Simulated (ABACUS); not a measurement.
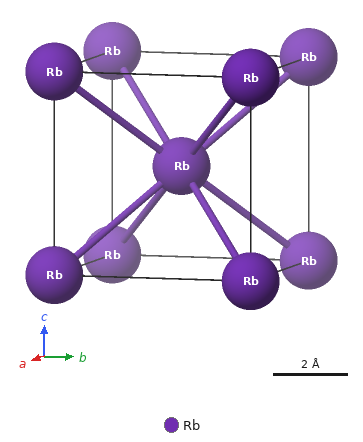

**Figure 1.** The input geometry (ball-and-stick view of the cell 2 times as large as that of the calculation, set on its symmetry axes, seen slightly off an axis).

# Run report: Rb, geometry relaxation (part 1 of 2)

- system: Rb (1 atom in the cell)
- method: Kohn-Sham DFT of a periodic cell, PBE, unnamed-code NC PBE, no spin polarisation (ABACUS 3.10.1)

The structure derives from an entry of the Crystallography Open Database.

Input file
```python
"""Relaxation by an ASE optimiser with ABACUS as a small file-based calculator."""
import re
import subprocess
import numpy as np
from ase.calculators.calculator import Calculator, all_changes
from ase.filters import FrechetCellFilter
from ase.io import read
from ase.optimize import LBFGS
from ase.stress import full_3x3_to_voigt_6_stress
from ase.units import Bohr, GPa

atoms = read("POSCAR")
atoms = atoms[(-atoms.numbers).argsort(kind="stable")]  # ABACUS lists atoms element by element
pseudo = {'Rb': 'Rb.upf'}
orbital = {'Rb': 'Rb_confined-atom_10au_3s2p1d.orb'}
magmoms = None
kmesh = [6, 6, 6]
params = {
    'suffix': 'Rb',
    'calculation': 'scf',
    'basis_type': 'lcao',
    'pseudo_dir': './',
    'orbital_dir': './',
    'symmetry': 1,
    'dft_functional': 'pbe',
    'ecutwfc': 100,
    'pseudo_rcut': 10,
    'nspin': 1,
    'nbands': 9,
    'ks_solver': 'genelpa',
    'smearing_method': 'fd',
    'smearing_sigma': 0.00367493,
    'scf_thr': 1e-07,
    'scf_nmax': 100,
    'mixing_type': 'broyden',
    'mixing_beta': 0.7,
    'cal_force': 1,
    'cal_stress': 1,
    'out_mul': 1,
}


def write_input(atoms):
    symbols = atoms.get_chemical_symbols()
    elements = list(dict.fromkeys(symbols))
    lines = ["ATOMIC_SPECIES"] + [f"{e} {atoms.get_masses()[symbols.index(e)]:.4f} {pseudo[e]}" for e in elements]
    if orbital:
        lines += ["", "NUMERICAL_ORBITAL"] + [orbital[e] for e in elements]
    lines += ["", "LATTICE_CONSTANT", f"{1 / Bohr:.10f}", "", "LATTICE_VECTORS"]
    lines += [" ".join(f"{x:.10f}" for x in v) for v in atoms.cell]
    lines += ["", "ATOMIC_POSITIONS", "Direct"]
    for e in elements:
        lines += ["", e, "0.0", str(symbols.count(e))]
        for i, p in enumerate(atoms.get_scaled_positions(wrap=False)):
            if symbols[i] == e:
                mag = "" if magmoms is None else " mag " + " ".join(str(x) for x in (magmoms[i] if isinstance(magmoms[i], list) else [magmoms[i]]))
                lines.append(" ".join(f"{x:.10f}" for x in p) + " 1 1 1" + mag)
    open("STRU", "w").write("\n".join(lines) + "\n")
    open("KPT", "w").write("K_POINTS\n0\nGamma\n%d %d %d 0 0 0\n" % tuple(kmesh))
    open("INPUT", "w").write("INPUT_PARAMETERS\n" + "".join(f"{k:<20s}{v}\n" for k, v in params.items()))


class Abacus(Calculator):
    implemented_properties = ["energy", "free_energy", "forces", "stress"]

    def calculate(self, atoms=None, properties=("energy",), system_changes=all_changes):
        super().calculate(atoms, properties, system_changes)
        write_input(self.atoms)
        subprocess.run(['mpirun', '-np', '4', 'abacus'], check=True)
        log = open("OUT.Rb/running_scf.log").read()
        if "charge density convergence is achieved" not in log:
            raise RuntimeError("SCF not converged")
        rows = lambda title, n: np.array([l.split()[-3:] for l in log.split(title)[-1].split("\n")[2:2 + n]], float)
        energy = float(re.findall(r"FINAL_ETOT_IS (\S+)", log)[-1])
        stress = -rows("TOTAL-STRESS", 3) / 10 * GPa  # ABACUS prints kbar, compression positive
        self.results = dict(energy=energy, free_energy=energy, forces=rows("TOTAL-FORCE", len(self.atoms)), stress=full_3x3_to_voigt_6_stress(stress))


atoms.calc = Abacus()
opt = LBFGS(FrechetCellFilter(atoms), logfile="opt.log", trajectory="relax.traj")
print("optimiser converged:", opt.run(fmax=0.01, steps=60))
```

File POSCAR
```
Rb
1.0
   -2.8025000000      2.8025000000      2.8025000000
    2.8025000000     -2.8025000000      2.8025000000
    2.8025000000      2.8025000000     -2.8025000000
Rb
1
Direct
    0.0000000000      0.0000000000      0.0000000000
```

File INPUT
```
INPUT_PARAMETERS
suffix              Rb
calculation         scf
basis_type          lcao
pseudo_dir          ./
orbital_dir         ./
symmetry            1
dft_functional      pbe
ecutwfc             100
pseudo_rcut         10
nspin               1
nbands              9
ks_solver           genelpa
smearing_method     fd
smearing_sigma      0.00367493
scf_thr             1e-07
scf_nmax            100
mixing_type         broyden
mixing_beta         0.7
cal_force           1
cal_stress          1
out_mul             1
```

File STRU
```
ATOMIC_SPECIES
Rb 85.4678 Rb.upf

NUMERICAL_ORBITAL
Rb_confined-atom_10au_3s2p1d.orb

LATTICE_CONSTANT
1.8897261258

LATTICE_VECTORS
-2.7543723016 2.7543723016 2.7543723016
2.7543723016 -2.7543723016 2.7543723016
2.7543723016 2.7543723016 -2.7543723016

ATOMIC_POSITIONS
Direct

Rb
0.0
1
-0.0000000000 0.0000000000 0.0000000000 1 1 1
```

File KPT
```
K_POINTS
0
Gamma
6 6 6 0 0 0
```

Command:
```bash
OMP_NUM_THREADS=1 python run_abacus.py > log
```

What the program printed
```
ABACUS v3.10.1

               Atomic-orbital Based Ab-initio Computation at UStc

 ------------------------------------------------------------------------------------

 READING GENERAL INFORMATION
                           global_out_dir = OUT.Rb/
                           global_in_card = INPUT
                               pseudo_dir = ./
                              orbital_dir = ./
                                    DSIZE = 4
                                    GSIZE = 1

 READING UNITCELL INFORMATION
                                    ntype = 1
                  lattice constant (Bohr) = 1.88973
              lattice constant (Angstrom) = 1

 READING ATOM TYPE 1
                               atom label = Rb
                      L=0, number of zeta = 3
                      L=1, number of zeta = 2
                      L=2, number of zeta = 1
             number of atom for this type = 1

                        TOTAL ATOM NUMBER = 1
DIRECT COORDINATES
    atom                   x                   y                   z     mag                  vx                  vy                  vz
taud_Rb1            0.0000000000        0.0000000000        0.0000000000  0.0000        0.0000000000        0.0000000000        0.0000000000

                          Volume (Bohr^3) = 564.059
                             Volume (A^3) = 83.5848

 Lattice vectors: (Cartesian coordinate: in unit of a_0)
             -2.75437            +2.75437            +2.75437
             +2.75437            -2.75437            +2.75437
             +2.75437            +2.75437            -2.75437
 Reciprocal vectors: (Cartesian coordinate: in unit of 2 pi/a_0)
                   +0            +0.18153            +0.18153
             +0.18153                  +0            +0.18153
             +0.18153            +0.18153                  +0
 The esolver type has been set to : ksdft_lcao

                PAO radial cut off (Bohr) = 10

 Read in pseudopotential file is Rb.upf
                     pseudopotential type = NC
          exchange-correlation functional = PBE
                 nonlocal core correction = 1
                        valence electrons = 9
                                     lmax = 3
                           number of zeta = 3
                     number of projectors = 7
                           L of projector = 0
                           L of projector = 0
                           L of projector = 1
                           L of projector = 1
                           L of projector = 2
                           L of projector = 2
                           L of projector = 3
     initial pseudo atomic orbital number = 5

 SETUP THE ELECTRONS NUMBER
            electron number of element Rb = 9
      total electron number of element Rb = 9
            AUTOSET number of electrons:  = 9
                           occupied bands = 5
                                   NLOCAL = 14
                                   NBANDS = 9
                                   NBANDS = 9
                                   NLOCAL = 14

%%%%%%%%%%%%%%%%%%%%%%%%%%%%%%%%%%%%%%%%%%%%%%%%%%%%%%%%%%%%%%%%%%%%%%%%%%%%%%%%%%%%%%%%%%%%%%%%%%%%%%%%%%
 Warning: the number of valence electrons in pseudopotential > 1 for Rb: [Kr] 5s1
 Pseudopotentials with additional electrons can yield (more) accurate outcomes, but may be less efficient.
 If you're confident that your chosen pseudopotential is appropriate, you can safely ignore this warning.
%%%%%%%%%%%%%%%%%%%%%%%%%%%%%%%%%%%%%%%%%%%%%%%%%%%%%%%%%%%%%%%%%%%%%%%%%%%%%%%%%%%%%%%%%%%%%%%%%%%%%%%%%%

 SETUP THE PLANE WAVE BASIS
 energy cutoff for charge/potential (unit:Ry) = 400
            fft grid for charge/potential = [ 60, 60, 60 ]
                        fft grid division = [ 3, 3, 3 ]
        big fft grid for charge/potential = [ 20, 20, 20 ]
                                     nbxx = 2000
                                     nrxx = 54000

 SETUP PLANE WAVES FOR CHARGE/POTENTIAL
                    number of plane waves = 76309
                         number of sticks = 2439

 PARALLEL PW FOR CHARGE/POTENTIAL
     PROC   COLUMNS(POT)             PW
        1            609          19076
        2            610          19078
        3            610          19077
        4            610          19078
 --------------- sum -------------------
        4           2439          76309
                            number of |g| = 501
                                  max |g| = 36.1824
                                  min |g| = 0

----------- Double Check Mixing Parameters Begin ------------
mixing_type: broyden
mixing_beta: 0.7
mixing_gg0: 1
mixing_gg0_min: 0.1
mixing_ndim: 8
----------- Double Check Mixing Parameters End ------------

 LATTICE VECTORS: (CARTESIAN COORDINATE: IN UNIT OF A0)
             -2.75437            +2.75437            +2.75437
             +2.75437            -2.75437            +2.75437
             +2.75437            +2.75437            -2.75437
                       right hand lattice = 1
                                   NORM_A = 4.77071
                                   NORM_B = 4.77071
                                   NORM_C = 4.77071
                           ALPHA (DEGREE) = 109.471
                           BETA  (DEGREE) = 109.471
                           GAMMA (DEGREE) = 109.471

 The lattice vectors have been changed (STRU_SIMPLE.cif)

(for optimal symmetric configuration:)
                             BRAVAIS TYPE = 2
                     BRAVAIS LATTICE NAME = 02. Cubic I (body-centered)
                                    ibrav = 2
                                    IBRAV = 2
                                  BRAVAIS = BODY CENTERED CUBIC
                       LATTICE CONSTANT A = 5.50874
Original cell was already a primitive cell.
                        ROTATION MATRICES = 48
              PURE POINT GROUP OPERATIONS = 48
                   SPACE GROUP OPERATIONS = 48
                              POINT GROUP = O_h
               POINT GROUP IN SPACE GROUP = O_h

 SETUP K-POINTS
                                    nspin = 1
                   Input type of k points = Monkhorst-Pack(Gamma)
                                   nkstot = 216
                       right hand lattice = 1
(for reciprocal lattice: )
                             BRAVAIS TYPE = 3
                     BRAVAIS LATTICE NAME = 03. Cubic F (face-centered)
                                    ibrav = 3
                       right hand lattice = 1
(for k-lattice: )
                             BRAVAIS TYPE = 3
                     BRAVAIS LATTICE NAME = 03. Cubic F (face-centered)
                                    ibrav = 3
                       right hand lattice = 1
                        ROTATION MATRICES = 48
                               nkstot_ibz = 16
K-POINTS REDUCTION ACCORDING TO SYMMETRY
     IBZ    DIRECT_X    DIRECT_Y    DIRECT_Z  WEIGHT  ibz2bz
       1  0.00000000  0.00000000  0.00000000  0.0046       0
       2 -0.16666667  0.16666667  0.00000000  0.0556       1
       3 -0.33333333  0.33333333  0.00000000  0.0556       2
       4  0.50000000  0.50000000  0.00000000  0.0278       3
       5 -0.33333333  0.16666667  0.16666667  0.1111       7
       6  0.50000000  0.33333333  0.16666667  0.2222       8
       7  0.33333333  0.33333333  0.33333333  0.0370      14
       8  0.50000000  0.16666667  0.16666667  0.0370      43
       9  0.33333333  0.33333333  0.16666667  0.0556      44
      10 -0.16666667  0.16666667  0.16666667  0.0278      47
      11 -0.33333333  0.16666667  0.33333333  0.1111      52
      12  0.50000000  0.50000000  0.16666667  0.0556      57
      13  0.50000000  0.33333333  0.33333333  0.1111      58
      14 -0.33333333  0.33333333  0.33333333  0.0278      88
      15  0.50000000  0.50000000  0.33333333  0.0556      93
      16  0.50000000  0.50000000  0.50000000  0.0046     129

                               nkstot now = 16
[... K-POINTS DIRECT COORDINATES: 16 rows ...]

           k-point number in this process = 16
       minimum distributed K point number = 16
[... stars of the k points ...]

[... K-POINTS CARTESIAN COORDINATES: 16 rows ...]

[... K-POINTS DIRECT COORDINATES: 16 rows ...]

 SETUP PLANE WAVES FOR WAVE FUNCTIONS
     energy cutoff for wavefunc (unit:Ry) = 100
              fft grid for wave functions = [ 60, 60, 60 ]
                    number of plane waves = 12839
                         number of sticks = 739

 PARALLEL PW FOR WAVE FUNCTIONS
     PROC   COLUMNS(POT)             PW
        1            185           3211
        2            184           3208
        3            185           3210
        4            185           3210
 --------------- sum -------------------
        4            739          12839

 SET NONLOCAL PSEUDOPOTENTIAL PROJECTORS
 max number of nonlocal projetors among all species is 7

 -------------------------------------------
 SELF-CONSISTENT
 -------------------------------------------

 SETUP SEARCHING RADIUS FOR PROGRAM TO SEARCH ADJACENT ATOMS
                  longest orb rcut (Bohr) = 10
   longest nonlocal projector rcut (Bohr) = 1.74
                     search radius (Bohr) = 23.5
              searching radius is (Bohr)) = 23.5
         searching radius unit is (Bohr)) = 1.89
                         PeriodicBoundary = 1
                        Radius(unit:lat0) = 12.4
                                   glayer = [ 5, 5, 5 ]
                             glayer_minus = [ 4, 4, 4 ]

Find the coordinate range of the input atom(unit:lat0).
                                  min_tau = [ -33.1, -33.1, -33.1 ]
                                  max_tau = [ 33.1, 33.1, 33.1 ]
                                BoxNumber = [ 9, 9, 9 ]

 SETUP EXTENDED REAL SPACE GRID FOR GRID INTEGRATION
                          real space grid = [ 60, 60, 60 ]
                 big cell numbers in grid = [ 20, 20, 20 ]
             meshcell numbers in big cell = [ 3, 3, 3 ]
                        extended fft grid = [ 28, 28, 28 ]
                dimension of extened grid = [ 77, 77, 77 ]
                            UnitCellTotal = 125
              Atom number in sub-FFT-grid = 1
    Local orbitals number in sub-FFT-grid = 14
                                ParaV.nnr = 3185
                                 init_chg = atomic

 LCAO ALGORITHM --------------- ION=   1  ELEC=   1--------------------------------

 Density error is 0.0136582885607
----------------------------------------------------------
     Energy           Rydberg                 eV
```
